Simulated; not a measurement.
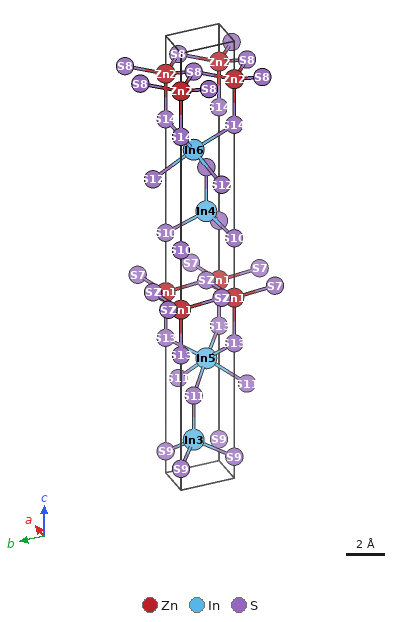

*The structure (ball-and-stick view of the cell of the calculation, seen at an oblique angle; bonded neighbours outside the cell are drawn too; atoms are numbered from 1 in the order of the input).*

# ZnIn2S4: single-point calculation

System: ZnIn2S4 (14 atoms in the cell).
Method: DFT PBE+D3(BJ), scalar-relativistic, plane waves, PAW, no spin polarisation.

The structure derives from an entry of the Crystallography Open Database. Figures and captions count atoms from 1; the log counts them from 0 in places.

## What the program printed
```
Engine: dft, x86_64-unknown-linux-gnu
Pseudopotentials: kind: paw
Pseudopotential: Zn, paw, valence charge 12, recommended cutoff 420 eV (normal), Zn.paw
Pseudopotential: In, paw, valence charge 13, recommended cutoff 420 eV (normal), In.paw
Pseudopotential: S, paw, valence charge 6, recommended cutoff 420 eV (normal), S.paw
Functional definition: PBE
  parameter kappa = 0.804
  parameter beta = 0.06672455060314922
  exchange = pbe_x(kappa = kappa, mu = beta*pi^2/3)
  correlation = pbe_c(beta = beta)
Crystal: 14 atoms, lattice volume = 316.809 Å³
Basis set: ecut = 420 eV, 6249 PW (Γ), exchange–correlation on 54×54×360 points (8 copies of the dense FFT grid, shifted against one another)
Bands: 76, of which v1, the nominal top of the filled ones, is band 62 counted from 1 (61 counted from 0)
Symmetry: 12 space group operations
Space group: P63mc (ITA 186), of the structure as read, at distance tolerance 6.8e-5 Å
k-points: 10 of 64
Non-local potential: Zn, projectors of the file, l = 0: 2, l = 1: 2, l = 2: 3, l = 3: 1
Non-local potential: In, projectors of the file, l = 0: 2, l = 1: 2, l = 2: 2, l = 3: 2
Non-local potential: S, projectors of the file, l = 0: 2, l = 1: 2, l = 2: 2
PAW form: soft (Blöchl's): semilocal exchange-correlation on the pseudo side does not see the compensation charge
PAW one-centre angular grid: Zn, 590 points (default); XC on 64 Gauss nodes
PAW one-centre angular grid: In, 590 points (default); XC on 64 Gauss nodes
PAW one-centre angular grid: S, 110 points (default); XC on 64 Gauss nodes
Initial density: superposition of atomic densities (neutral atoms: chi_scale 0, normalization atom), corrected by the library's trained network
Initial wavefunctions: pseudopotential atomic-orbital guess
Functional: x = pbe(κ = 0.804, μ = 0.2195149727645171), c = pbe(β = 0.06672455060314922)
SCF iter   1: F=—  HF=-36258.111189 eV  |F-HF|=—  |Δ(HF+E_count)|=         —  Δρ=1.51e-3  dr2=4.42e-2  ethr=1.77e-3  ⟨swp⟩=6.6  Hψ=3054  notcnv=0  defer=5
preconditioner: auto → Resta (q_TF=auto, 2.333 Å⁻¹)  ε∞=4.6  [insulator: Δε(μ)=0.471 eV  Ē_g=12.327 eV  σ=0.020 eV  W_gap=1.00  n_scr=84 (ndim 8)  ℏωp=23.2 eV  f_vac=0.029  D(μ)=0.00/eV (n_scr^D=0)  ε∞_Penn≈4.6]
SCF iter   2: F=—  HF=-36258.105353 eV  |F-HF|=—  |Δ(HF+E_count)|=   5.84e-3  Δρ=7.73e-4  dr2=6.71e-3  ethr=3.56e-5  ⟨swp⟩=2.4  Hψ=1329  notcnv=0  defer=85
SCF iter   3: F=—  HF=-36258.104110 eV  |F-HF|=—  |Δ(HF+E_count)|=   1.24e-3  Δρ=3.52e-4  dr2=1.12e-3  ethr=5.41e-6  ⟨swp⟩=2.0  Hψ=1005  notcnv=0  defer=45
automatic band count: iteration 3 solves 72 bands in place of 76: the levels show a gap, and the empty bands left out lie too high to hold charge; the band table lists the bands solved (type scf.n_extra_bands for more)
SCF iter   4: F=—  HF=-36258.103963 eV  |F-HF|=—  |Δ(HF+E_count)|=   1.47e-4  Δρ=3.28e-4  dr2=2.43e-4  ethr=9.07e-7  ⟨swp⟩=2.0  Hψ=1018  notcnv=0  defer=45
SCF iter   5: F=—  HF=-36258.103876 eV  |F-HF|=—  |Δ(HF+E_count)|=   8.69e-5  Δρ=8.21e-5  dr2=2.77e-5  ethr=1.96e-7  ⟨swp⟩=2.0  Hψ=1002  notcnv=0  defer=45
SCF iter   6: F=—  HF=-36258.103502 eV  |F-HF|=—  |Δ(HF+E_count)|=   3.75e-4  Δρ=2.71e-5  dr2=3.14e-6  ethr=2.23e-8  ⟨swp⟩=2.0  Hψ=1034  notcnv=0  defer=45
SCF iter   7: F=—  HF=-36258.103504 eV  |F-HF|=—  |Δ(HF+E_count)|=   2.05e-6  Δρ=9.14e-6  dr2=2.80e-7  ethr=2.53e-9  ⟨swp⟩=2.0  Hψ=1034  notcnv=0  defer=45
SCF iter   8: F=-36258.103504 eV  HF=-36258.103504 eV  |F-HF|=1.76e-8  |Δ(HF+E_count)|=   4.58e-7  Δρ=2.36e-6  dr2=2.31e-8  ethr=8.06e-11  ⟨swp⟩=10.4  Hψ=3065  notcnv=0
SCF 1 converged in 8 iterations: F = -36258.103504 eV  dr2 = 2.31e-8
  greatest PAW one-centre occupation: 0.985 electrons in one spin orbital (limit 2), on the In atom at site 5 (counted from 0), in its partial waves of l = 2
```

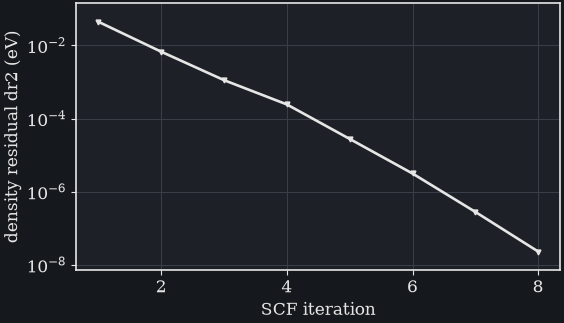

*Convergence of the self-consistent field: density residual dr2 against the SCF iteration.*

The residual falls at every step.

```
── core hole 1/4: 2p of S 6 ──
── 2p of S 6: 162.126 eV over the cell without the hole, in 18 iterations ──
── core hole 2/4: 2p of S 8 ──
── 2p of S 8: 162.464 eV over the cell without the hole, in 16 iterations ──
── core hole 3/4: 2p of S 10 ──
── 2p of S 10: 162.381 eV over the cell without the hole, in 22 iterations ──
── core hole 4/4: 2p of S 12 ──
── 2p of S 12: 162.037 eV over the cell without the hole, in 15 iterations ──
SCF converged after 8 iterations
Free energy (F): -36258.103504 eV
Harris-Foulkes:  -36258.103504 eV  (|F-HF|=1.76e-8)
Internal energy: -36258.103485 eV  (E = F + TS)
E sigma→0 (E₀):  -36258.103495 eV
Entropy (-TS):   -0.000019 eV (-0.001 meV/atom)
Fermi energy:    6.979149 eV
--- Per-component energies (eV) ---
  E_band       = -224.225622
  E_kinetic    = 2090.561732
  E_local      = -10305.109235  (includes V_loc(G=0)·N_el)
  E_nonlocal   = 2932.537269
  E_hartree    = 4158.843554
  E_xc         = -1908.803929
  E_vxc        = -1196.469111  (∫ρ·V_xc dr)
  E_paw        = -25088.969475  (= ΣΔE_a)
  E_vpaw       = -2063.432856  (= ΣTr[D̂ρ^β])
  E_aug_tail   = -0.000603  (compensation charges beyond the density's cutoff)
  E_ewald      = -8132.939048
  E_disp       = -4.223749  (pairwise vdW)
  E_smearing   = -0.000019  (= −TS)
  E_closure    = 0.000000  (closes the sum)
  Σ components = -36258.103504   (vs F -36258.103504, Δ=0.00e0)
--- Forces (eV/Å), atoms counted from 1 ---
  atom   1  Zn     0.00000000     0.00000000    -0.00008159
  atom   2  Zn     0.00000000    -0.00000000    -0.00008159
  atom   3  In     0.00000000     0.00000000     0.00184682
  atom   4  In     0.00000000    -0.00000000     0.00184682
  atom   5  In     0.00000000    -0.00000000     0.00146983
  atom   6  In     0.00000000     0.00000000     0.00146983
  atom   7  S      0.00000000    -0.00000000    -0.00330371
  atom   8  S      0.00000000     0.00000000    -0.00330371
  atom   9  S     -0.00000000    -0.00000000     0.00122058
  atom  10  S     -0.00000000     0.00000000     0.00122058
  atom  11  S      0.00000000    -0.00000000     0.00103107
  atom  12  S      0.00000000     0.00000000     0.00103107
  atom  13  S      0.00000000     0.00000000    -0.00215302
  atom  14  S      0.00000000    -0.00000000    -0.00215302
  max |Σ_I F_I| component: 5.99e-5 eV/Å
--- Band table (eV; the first three rows and the last of 10) ---
  k-point 0: bands = ["-8.6927", "-8.6926", "-8.4857", "-8.4857", "-8.4857", "-8.4857", "-8.3100", "-8.3100", "-8.3100", "-8.3100", "-7.9553", "-7.9553", "-7.9553", "-7.9553", "-7.9403", "-7.9401", "-7.8076", "-7.8076", "-7.8076", "-7.8076", "-7.4287", "-7.4196", "-6.8442", "-6.8137", "-5.8794", "-5.8230", "-5.1269", "-5.0868", "0.2352", "0.2826", "0.7501", "0.7501", "0.7501", "0.7501", "0.9674", "1.2021", "1.2021", "1.2021", "1.2021", "1.2432", "2.1840", "2.7804", "3.7082", "4.3780", "4.3780", "4.3800", "4.3800", "4.4856", "5.0217", "5.0217", "5.0319", "5.0319", "5.3063", "5.3063", "5.3153", "5.3153", "5.4311", "6.2376", "6.8259", "6.8259", "6.8266", "6.8266", "7.1043", "7.8244", "8.4028", "8.6848", "9.5164", "9.5748", "10.0172", "10.1949", "11.2838", "11.2838"]
  k-point 1: bands = ["-8.7146", "-8.7145", "-8.5225", "-8.5225", "-8.4718", "-8.4718", "-8.3219", "-8.3219", "-8.3087", "-8.3087", "-8.0334", "-8.0333", "-7.9431", "-7.9431", "-7.9025", "-7.9024", "-7.8197", "-7.8197", "-7.8055", "-7.8055", "-7.2455", "-7.2347", "-6.7243", "-6.6935", "-5.7383", "-5.6837", "-5.0414", "-5.0027", "0.2794", "0.3425", "0.7521", "0.7532", "0.7825", "0.7825", "0.9844", "1.1710", "1.1841", "1.2018", "1.2018", "1.2617", "2.1842", "2.5845", "3.5175", "3.6088", "3.8169", "4.1594", "4.1862", "4.1917", "4.2833", "4.4373", "4.7040", "4.7188", "4.8120", "4.9029", "5.3921", "5.4054", "5.9477", "6.0082", "6.1189", "6.3781", "6.6154", "6.6194", "7.8001", "8.1080", "8.8320", "9.0311", "10.0642", "10.1798", "10.4039", "10.5766", "10.8280", "10.9734"]
  k-point 2: bands = ["-8.7971", "-8.7970", "-8.5523", "-8.5522", "-8.4420", "-8.4420", "-8.3409", "-8.3409", "-8.3015", "-8.3014", "-8.1739", "-8.1739", "-7.9200", "-7.9200", "-7.8608", "-7.8608", "-7.8245", "-7.8245", "-7.7939", "-7.7939", "-6.8032", "-6.7911", "-6.3870", "-6.3584", "-5.4188", "-5.3746", "-4.8257", "-4.7963", "0.3152", "0.3869", "0.7796", "0.7903", "0.8621", "0.8621", "1.0078", "1.1045", "1.1378", "1.2050", "1.2050", "1.2190", "1.7328", "1.7911", "2.5577", "2.7541", "3.0660", "3.3270", "3.7539", "3.7745", "3.7860", "3.8628", "4.0908", "4.2099", "4.2333", "4.2480", "5.0035", "5.2422", "5.3585", "5.3875", "6.1643", "6.1831", "6.2953", "6.3323", "8.2605", "8.3325", "8.8021", "8.8732", "9.7240", "9.8101", "10.8144", "11.0040", "11.3026", "11.4417"]
  k-point 9: bands = ["-8.9160", "-8.9160", "-8.5525", "-8.5525", "-8.4293", "-8.4293", "-8.3356", "-8.3356", "-8.3056", "-8.3056", "-8.2534", "-8.2534", "-8.0516", "-8.0516", "-7.8313", "-7.8313", "-7.7946", "-7.7946", "-7.7835", "-7.7835", "-5.6843", "-5.6814", "-5.5550", "-5.5511", "-5.1108", "-5.1099", "-4.4487", "-4.4486", "-0.0483", "-0.0359", "0.3733", "0.3919", "0.9580", "0.9582", "0.9746", "0.9776", "1.1096", "1.1101", "1.1855", "1.1861", "1.5133", "1.5179", "1.9821", "2.0301", "2.0658", "2.0954", "2.1888", "2.2145", "2.6811", "2.9983", "3.4186", "3.4373", "3.7025", "3.9458", "3.9868", "4.2058", "4.6070", "4.6320", "4.9803", "5.3120", "6.2045", "6.2475", "8.6543", "8.6790", "9.0118", "9.0254", "10.2765", "10.2828", "10.7883", "11.1946", "11.8488", "12.0451"]
--- Core levels from the conduction bottom, as differences alone (as output.core_levels.counted_from types it; a hole's nearest image at 3.9 Å) ---
  the holes have spin, beside a run without
  atom         alike  shell      binding/eV   shift/eV difference/eV images/eV   SCF
  S 6              2     2p               –     +0.000       162.126         –    18
  S 8              2     2p               –     +0.338       162.464         –    16
  S 10             2     2p               –     +0.255       162.381         –    22
  S 12             2     2p               –     -0.088       162.037         –    15
  the dataset of S with a 2p hole: scattering error 0.001 eV (0.001 eV in the local channel); free atom: scalar-relativistic, large and small components
  the two lines of S's 2p: 2p1/2 +0.804 eV and 2p3/2 -0.402 eV off its levels, 1 : 2 in strength
```

This output came from the following input.

## Input file
```yaml
crystal:
  lattice:
    - [3.880354056, 0.0, 0.0]
    - [-1.940177028, 3.3604851882, 0.0]
    - [0.0, 0.0, 24.2953917783]
  atoms:
    - { symbol: Zn, position: [0.0, 0.0, 0.4131370283] }
    - { symbol: Zn, position: [0.0, 0.0, 0.9131370283] }
    - { symbol: In, position: [0.3333333333, 0.6666666667, 0.0931905202] }
    - { symbol: In, position: [0.6666666667, 0.3333333333, 0.5931905202] }
    - { symbol: In, position: [0.6666666667, 0.3333333333, 0.2567726697] }
    - { symbol: In, position: [0.3333333333, 0.6666666667, 0.7567726697] }
    - { symbol: S, position: [0.6666666667, 0.3333333333, 0.4354676996] }
    - { symbol: S, position: [0.3333333333, 0.6666666667, 0.9354676996] }
    - { symbol: S, position: [1.0, 1.0, 0.0490669276] }
    - { symbol: S, position: [1.0, 0.0, 0.5490669276] }
    - { symbol: S, position: [0.3333333333, 0.6666666667, 0.1940785663] }
    - { symbol: S, position: [0.6666666667, 0.3333333333, 0.6940785663] }
    - { symbol: S, position: [0.0, 0.0, 0.3087865883] }
    - { symbol: S, position: [1.0, 1.0, 0.8087865883] }
basis:
  ecutwfc: 420
  ecutrho_ratio: 4
kpoints:
  mp_grid: { grid: [8, 8, 1] }
hamiltonian:
  xc: pbe
  dispersion: d3bj
scf:
  occupations: { method: fermi_dirac, width: 0.02 }
output:
  forces: true
  stress: false
  eigenvalues: true
  core_levels: { shells: { S: "2p" }, counted_from: conduction_bottom }
```

Launch command:
```bash
dft run input.yaml --threads 4 --pin off --max-ram 10240MiB --backend cpu --events-out ev --progress --plain --runs-dir out
```

## Summary

```tsv
quantity	value
outcome	converged
space group (tolerance 0.01 Å)	P6₃mc (186)
electrons treated	124
free energy	−36258.1035 eV
Fermi energy	6.979 eV
gap on the k-point mesh	0.28 eV
largest force (length of the vector)	0.003 eV/Å
hardware	4 threads of Intel Xeon @ 2.90GHz (Ice Lake), 192 GiB of memory available, shared host
wall time	85 s (CPU time 5.3 min)
peak memory	1.2 GiB
```
